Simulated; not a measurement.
# Relaxation around K on the Cd site in CdS

K on the Cd site in CdS, a crystal with space group P6₃mc: charge state −1, in a supercell of 72 atoms. The atoms were relaxed with r²SCAN.

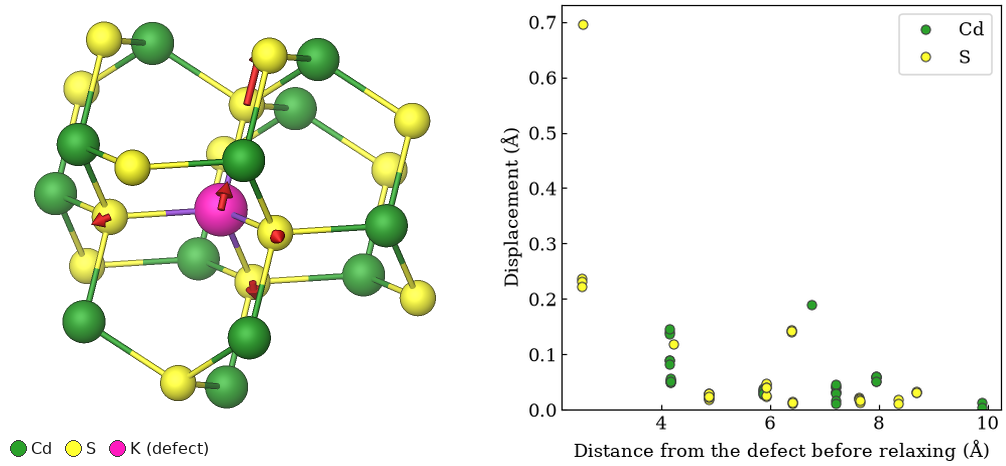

Left: the surroundings of the defect before relaxing, with arrows 2 times as long as the displacements. Right: how far each other atom moves.

The nearest neighbours of the K atom are four S. Their distance from it grows from 2.55 to 2.90 Å on average. K itself leaves the site's centre by 0.35 Å. The largest displacement of another atom is 0.70 Å; beyond 6.2 Å, half the shortest distance between a defect and its periodic image, no atom moves by more than 0.19 Å.

Measured cost: 17 s on 1 × NVIDIA H100 80GB HBM3 with 10 threads of AMD EPYC 7R13 (Zen 3), shared host (relaxation of atoms, r2SCAN, KCd35S36, 72 atoms, charge -1, k-mesh 1×1×1, cutoff 500 eV).
